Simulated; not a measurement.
# Run report: SiO₂, phonon calculation

- system: SiO₂ (P3₁21, 9 atoms in the cell)
- method: DFT PBE, scalar-relativistic, plane waves, PAW, no spin polarisation

The structure derives from a Materials Project entry. It belongs to a series of runs on one base structure; here: dielectric tensors at the zone centre. Figures and captions count atoms from 1; the log counts them from 0 in places.

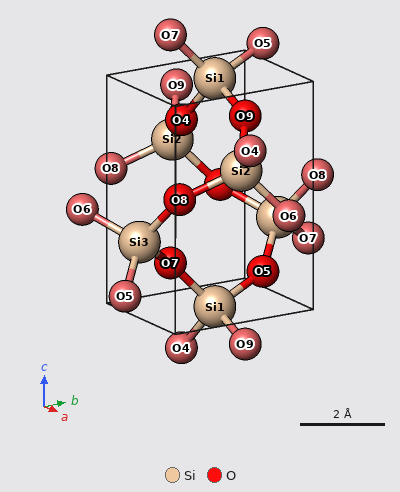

Figure 1. The structure as given in the input (ball-and-stick view of the cell of the calculation, seen slightly off an axis; neighbours outside the cell are drawn fainter; atoms are numbered from 1 in the order of the input). An atom can appear more than once, as a periodic image. Near neighbours in the periodic cell (some may lie outside the picture): Si has 4 O at 1.63 Å; O has 2 Si at 1.63 Å.

Key numbers:

- outcome: converged
- space group (tolerance 0.01 Å): P3₁21 (152)
- electrons treated: 48
- free energy: −5322.2226 eV
- Fermi energy: 1.994 eV
- gap on the k-point mesh: 5.68 eV
- ε∞ (xx, yy, zz): 2.43, 2.43, 2.45
- hardware: 4 threads of Intel Xeon @ 2.50GHz (Skylake/Cascade Lake), 32 GiB of memory available, shared host
- wall time: 83 s (CPU time 5.1 min)
- peak memory: 1.5 GiB

Input:
```yaml
crystal:
  lattice:
    - [5.0200429255, 0.0, 0.0]
    - [-2.5100214628, 4.3474847015, 0.0]
    - [0.0, 0.0, 5.5094746217]
  atoms:
    - { symbol: Si, position: [0.5234748573, 0.5234748573, 0.0] }
    - { symbol: Si, position: [0.0, 0.4765251427, 0.6666666667] }
    - { symbol: Si, position: [0.4765251427, 0.0, 0.3333333333] }
    - { symbol: O, position: [0.2557642082, 0.4144596219, 0.7945742551] }
    - { symbol: O, position: [0.5855403781, 0.8413045863, 0.1279075884] }
    - { symbol: O, position: [0.1586954137, 0.7442357918, 0.4612409217] }
    - { symbol: O, position: [0.4144596219, 0.2557642082, 0.2054257449] }
    - { symbol: O, position: [0.7442357918, 0.1586954137, 0.5387590783] }
    - { symbol: O, position: [0.8413045863, 0.5855403781, 0.8720924116] }
basis:
  ecutwfc: 420
kpoints:
  mp_grid: { grid: [6, 6, 4] }
hamiltonian:
  xc: pbe
scf:
  occupations: { method: fixed }
output: {}
phonons:
  method: dfpt
  dielectric: true
  rigid_motions: translations
```

Run as:
```bash
dft run input.yaml --threads 4 --pin off --max-ram 10240MiB --backend cpu --events-out ev --progress --plain --runs-dir out
```

Log:
```
Engine: dft, x86_64-unknown-linux-gnu
Pseudopotentials: kind: paw
Pseudopotential: Si, paw, valence charge 4, recommended cutoff 420 eV (normal), Si.paw
Pseudopotential: O, paw, valence charge 6, recommended cutoff 420 eV (normal), O.paw
Functional definition: PBE
  parameter kappa = 0.804
  parameter beta = 0.06672455060314922
  exchange = pbe_x(kappa = kappa, mu = beta*pi^2/3)
  correlation = pbe_c(beta = beta)
Crystal: 9 atoms, lattice volume = 120.242 Å³
Basis set: ecut = 420 eV, 2365 PW (Γ), exchange–correlation on 72×72×96 points (8 copies of the dense FFT grid, shifted against one another)
Bands: 33, of which v1, the nominal top of the filled ones, is band 24 counted from 1 (23 counted from 0)
Symmetry: 6 space group operations
k-points: 76 of 144 (irreducible under 1 space group operation, time reversal used)
Non-local potential: Si, projectors of the file, l = 0: 2, l = 1: 2, l = 2: 2
Non-local potential: O, projectors of the file, l = 0: 2, l = 1: 2, l = 2: 1
PAW form: soft (Blöchl's): semilocal exchange-correlation on the pseudo side does not see the compensation charge
PAW one-centre angular grid: Si, 110 points (default); XC on 64 Gauss nodes
PAW one-centre angular grid: O, 110 points (default); XC on 64 Gauss nodes
Initial density: superposition of atomic densities (neutral atoms: chi_scale 0, normalization atom), corrected by the library's trained network
Initial wavefunctions: pseudopotential atomic-orbital guess
Functional: x = pbe(κ = 0.804, μ = 0.2195149727645171), c = pbe(β = 0.06672455060314922)
SCF iter   1: F=—  HF=-5322.220456 eV  |F-HF|=—  |Δ(HF+E_count)|=         —  Δρ=1.53e-3  dr2=1.71e-3  ethr=1.77e-3  ⟨swp⟩=4.9  Hψ=11424  notcnv=0  defer=480
preconditioner: auto → Resta (q_TF=auto, 2.341 Å⁻¹)  ε∞=3.0  [insulator: Δε(μ)=5.676 eV  Ē_g=16.653 eV  n_scr=22 (ndim 8)  ℏωp=23.5 eV  f_vac=0.149  ε∞_Penn≈3.0]
SCF iter   2: F=—  HF=-5322.222004 eV  |F-HF|=—  |Δ(HF+E_count)|=   1.55e-3  Δρ=5.84e-4  dr2=1.63e-4  ethr=3.56e-6  ⟨swp⟩=2.3  Hψ=4647  notcnv=0  defer=530
SCF iter   3: F=—  HF=-5322.222421 eV  |F-HF|=—  |Δ(HF+E_count)|=   4.17e-4  Δρ=2.49e-4  dr2=4.14e-5  ethr=3.40e-7  ⟨swp⟩=2.0  Hψ=3871  notcnv=0  defer=530
SCF iter   4: F=—  HF=-5322.222546 eV  |F-HF|=—  |Δ(HF+E_count)|=   1.24e-4  Δρ=3.98e-5  dr2=2.00e-6  ethr=8.62e-8  ⟨swp⟩=2.0  Hψ=3874  notcnv=0  defer=530
SCF iter   5: F=—  HF=-5322.222550 eV  |F-HF|=—  |Δ(HF+E_count)|=   4.78e-6  Δρ=9.59e-6  dr2=1.27e-7  ethr=4.16e-9  ⟨swp⟩=2.5  Hψ=4220  notcnv=0  defer=331
SCF iter   6: F=—  HF=-5322.222551 eV  |F-HF|=—  |Δ(HF+E_count)|=   3.22e-7  Δρ=1.97e-6  dr2=4.16e-9  ethr=2.64e-10  ⟨swp⟩=2.0  Hψ=3693  notcnv=0  defer=339
SCF iter   7: F=-5322.222551 eV  HF=-5322.222551 eV  |F-HF|=1.50e-10  |Δ(HF+E_count)|=   9.73e-9  Δρ=3.02e-7  dr2=7.72e-11  ethr=1.00e-12  ⟨swp⟩=14.8  Hψ=19903  notcnv=0
SCF 1 converged in 7 iterations: F = -5322.222551 eV  dr2 = 7.72e-11
  greatest PAW one-centre occupation: 0.861 electrons in one spin orbital (limit 2), on the O atom at site 7 (counted from 0), in its partial waves of l = 0
DFPT response loops at Γ: preconditioner auto → none (the input reference at scf.mixing.eps_inf says where Resta's filter doesn't serve); β = 0.50; Broyden in place of MSR1
SCF converged after 7 iterations
Free energy (F): -5322.222551 eV
Harris-Foulkes:  -5322.222551 eV  (|F-HF|=1.50e-10)
Internal energy: -5322.222551 eV  (E = F + TS)
E sigma→0 (E₀):  -5322.222551 eV
Fermi energy:    1.993900 eV
--- Per-component energies (eV) ---
  E_band       = -228.767168
  E_kinetic    = 1204.115903
  E_local      = -3055.138731  (includes V_loc(G=0)·N_el)
  E_nonlocal   = 359.403316
  E_hartree    = 1101.014744
  E_xc         = -611.712132
  E_vxc        = -709.893218  (∫ρ·V_xc dr)
  E_paw        = -2493.285186  (= ΣΔE_a)
  E_vpaw       = -229.299597  (= ΣTr[D̂ρ^β])
  E_aug_tail   = 0.015603  (compensation charges beyond the density's cutoff)
  E_ewald      = -1826.636069
  E_smearing   = -0.000000  (= −TS)
  E_closure    = 0.000000  (closes the sum)
  Σ components = -5322.222551   (vs F -5322.222551, Δ=0.00e0)
--- Band table (eV; the first three rows and the last of 76) ---
  k-point 0: bands = ["-17.2314", "-15.7906", "-15.7906", "-15.1906", "-15.1570", "-15.1570", "-6.2494", "-6.2494", "-3.4069", "-3.3076", "-3.1572", "-3.1572", "-0.7799", "-0.7799", "-0.6652", "-0.3992", "0.5062", "0.5062", "0.5065", "1.0469", "1.0469", "1.4940", "1.6644", "1.6644", "7.6772", "11.0846", "11.0846", "11.3468", "11.3468", "12.4364", "13.2278", "13.9518", "14.6076"]
  k-point 1: bands = ["-17.1180", "-16.3206", "-15.3525", "-15.1870", "-15.1675", "-15.1485", "-7.0513", "-5.1987", "-3.5544", "-3.4640", "-3.4633", "-2.7615", "-0.8549", "-0.5767", "-0.5618", "-0.2291", "0.2337", "0.4006", "0.4882", "0.5305", "1.0003", "1.6179", "1.7304", "1.9233", "8.2553", "10.8186", "10.9746", "11.0025", "11.9049", "12.5890", "12.6780", "13.8719", "14.1223"]
  k-point 2: bands = ["-16.7959", "-16.7959", "-15.1782", "-15.1782", "-15.1776", "-15.1451", "-7.3548", "-4.2039", "-4.2039", "-3.5637", "-3.5637", "-2.5543", "-0.6287", "-0.6287", "-0.4795", "0.0382", "0.0382", "0.1665", "0.1665", "0.4483", "0.8630", "1.8659", "1.8659", "1.8717", "9.5742", "9.5742", "10.7908", "11.5750", "11.5750", "12.4341", "13.2109", "13.2109", "13.5688"]
  k-point 75: bands = ["-16.7262", "-16.3058", "-15.8519", "-15.2384", "-15.1851", "-15.1797", "-6.2336", "-5.2742", "-4.3988", "-3.2421", "-3.0138", "-2.8707", "-1.0926", "-1.0675", "-0.3611", "-0.0708", "-0.0222", "0.5212", "0.7547", "0.8490", "1.1516", "1.2315", "1.3982", "1.7889", "10.3844", "10.9493", "11.4087", "11.5804", "11.9594", "12.2552", "12.3924", "13.0568", "13.1476"]
--- Phonons (Γ-DFPT): 5 representative perturbations + reference, on 76 of 144 k-points (Σ response iterations 18) ---
  k mesh reduced under 1 symmetry operation, with k and −k counted as one. Each operation leaves every solved perturbation unchanged. A smaller set is not considered because the run solves the response to a homogeneous field
  ASR residual: 1.352e-4 → 0.000e0 eV/Å²; symmetrization residual: 2.020e-5 eV/Å²
  ASR residual per site (eV/Å²): 7.51e-5 7.51e-5 1.14e-4 1.31e-4 1.23e-4 1.35e-4 1.35e-4 1.23e-4 1.31e-4
  Γ frequencies (cm⁻¹): 0.00 0.00 0.00 113.87 113.87 161.17 245.65 245.65 339.26 349.40 372.93 372.93 414.32 414.32 431.00 453.21 660.25 660.25 746.54 758.33 758.33 1029.03 1029.03 1034.75 1046.71 1130.00 1130.00
  ε∞ (high-frequency dielectric tensor):
        2.425722    -0.000000     0.000000
       -0.000000     2.425722    -0.000000
        0.000000    -0.000000     2.454738
  ε⁰ (static dielectric tensor: ions relaxed, cell fixed):
        4.560471     0.000000    -0.000000
        0.000000     4.560471    -0.000000
       -0.000000    -0.000000     4.789744
  ε⁰ − ε∞ (ionic part):
        2.134749     0.000000    -0.000000
        0.000000     2.134749    -0.000000
       -0.000000    -0.000000     2.335006
  softest optical mode at Γ: 113.87 cm⁻¹; the repairs (sum rule, projections) moved no ω² at Γ by more than (3.57 cm⁻¹)²
  Born effective charges Z* (e; rows j = field, columns β = displacement):
    site 0:
         3.53540   -0.30497    0.23507
        -0.30497    3.18326   -0.13572
        -0.20141    0.11629    3.46857
    site 1:
         3.53540    0.30497   -0.23507
         0.30497    3.18326   -0.13572
         0.20141    0.11629    3.46857
    site 2:
         3.00719   -0.00000   -0.00000
        -0.00000    3.71148    0.27144
         0.00000   -0.23257    3.46857
    site 3:
        -2.31953   -0.06864   -0.85707
        -0.02252   -1.03981   -0.05177
        -0.86149   -0.11181   -1.73429
    site 4:
        -1.39921    0.55387    0.47337
         0.59998   -1.96012   -0.71636
         0.52757   -0.69016   -1.73429
    site 5:
        -1.32026   -0.55440    0.38370
        -0.50828   -2.03907    0.76813
         0.33391    0.80197   -1.73429
    site 6:
        -1.32026    0.55440   -0.38370
         0.50828   -2.03907    0.76813
        -0.33391    0.80197   -1.73429
    site 7:
        -1.39921   -0.55387   -0.47337
        -0.59998   -1.96012   -0.71636
        -0.52757   -0.69016   -1.73429
    site 8:
        -2.31953    0.06864    0.85707
         0.02252   -1.03981   -0.05177
         0.86149   -0.11181   -1.73429
  Z* charge neutrality: 3.444e-5 e pre-enforcement
  k-mesh period / interband length: 22.0 Å / 0.96 Å = 22.86 at k = (0.0000, 0.0000, 0.0000), direct gap 6.013 eV — 14 or more, which is no proof of convergence
  optical modes at Γ without the LO–TO term, one row a degenerate level:
      ω (cm⁻¹)  modes    IR ((D/Å)²/amu)
        113.87      2             0.0014
        161.17      1             0.0000
        245.65      2             0.2661
        339.26      1             0.0000
        349.40      1             4.8051
        372.93      2             5.2987
        414.32      2            17.3862
        431.00      1             0.0000
        453.21      1             9.3634
        660.25      2             0.6972
        746.54      1             1.9831
        758.33      2             6.9141
       1029.03      2            87.5513
       1034.75      1            46.1833
       1046.71      1             0.0000
       1130.00      2             0.6279
  optical modes at Γ + LO–TO along q̂ = [1.0000, 0.0000, 0.0000]:
      ω (cm⁻¹)  modes    IR ((D/Å)²/amu)
        113.87      1             0.0007
        113.88      1             0.0002
        161.17      1             0.0000
        245.65      1             0.1331
        246.55      1             0.0275
        339.26      1             0.0000
        349.40      1             4.8051
        372.93      1             2.6493
        379.83      1             0.1703
        414.32      1             8.6931
        431.00      1             0.0000
        453.21      1             9.3634
        472.46      1             4.9904
        660.25      1             0.3486
        661.64      1             0.1781
        746.54      1             1.9831
        758.33      1             3.4570
        769.53      1             1.5479
       1029.03      1            43.7757
       1034.75      1            46.1833
       1046.71      1             0.0000
       1128.33      1             0.8108
       1130.00      1             0.3140
       1191.92      1            51.6464
  optical modes at Γ + LO–TO along q̂ = [0.0000, 1.0000, 0.0000]:
      ω (cm⁻¹)  modes    IR ((D/Å)²/amu)
        113.87      1             0.0007
        113.88      1             0.0002
        161.17      1             0.0000
        245.65      1             0.1331
        246.55      1             0.0275
        339.26      1             0.0000
        349.40      1             4.8051
        372.93      1             2.6493
        379.83      1             0.1703
        414.32      1             8.6931
        431.00      1             0.0000
        453.21      1             9.3634
        472.46      1             4.9904
        660.25      1             0.3486
        661.64      1             0.1781
        746.54      1             1.9831
        758.33      1             3.4570
        769.53      1             1.5479
       1029.03      1            43.7757
       1034.75      1            46.1833
       1046.71      1             0.0000
       1128.33      1             0.8108
       1130.00      1             0.3140
       1191.92      1            51.6464
  optical modes at Γ + LO–TO along q̂ = [0.0000, 0.0000, 1.0000]:
      ω (cm⁻¹)  modes    IR ((D/Å)²/amu)
        113.87      2             0.0014
        161.17      1             0.0000
        245.65      2             0.2661
        339.26      1             0.0000
        369.72      1             0.7801
        372.93      2             5.2987
        414.32      2            17.3862
        431.00      1             0.0000
        511.14      1             5.7309
        660.25      2             0.6972
        753.37      1             0.9992
        758.33      2             6.9141
       1029.03      2            87.5513
       1046.71      1             0.0000
       1130.00      2             0.6279
       1200.18      1            54.8247
```

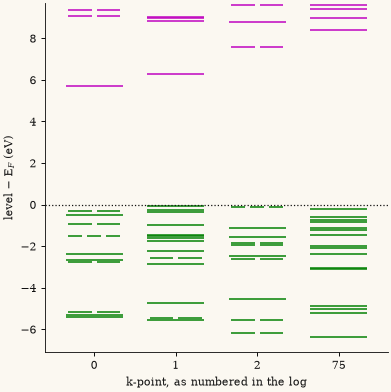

Figure 2. Kohn–Sham levels near the Fermi level (dotted) at the few k-points that the log prints; levels within 0.02 eV of each other stand side by side. Among these points the highest filled and lowest empty levels are 5.75 eV apart; the gap on the full mesh, 5.68 eV, has an edge at a point that isn't printed.
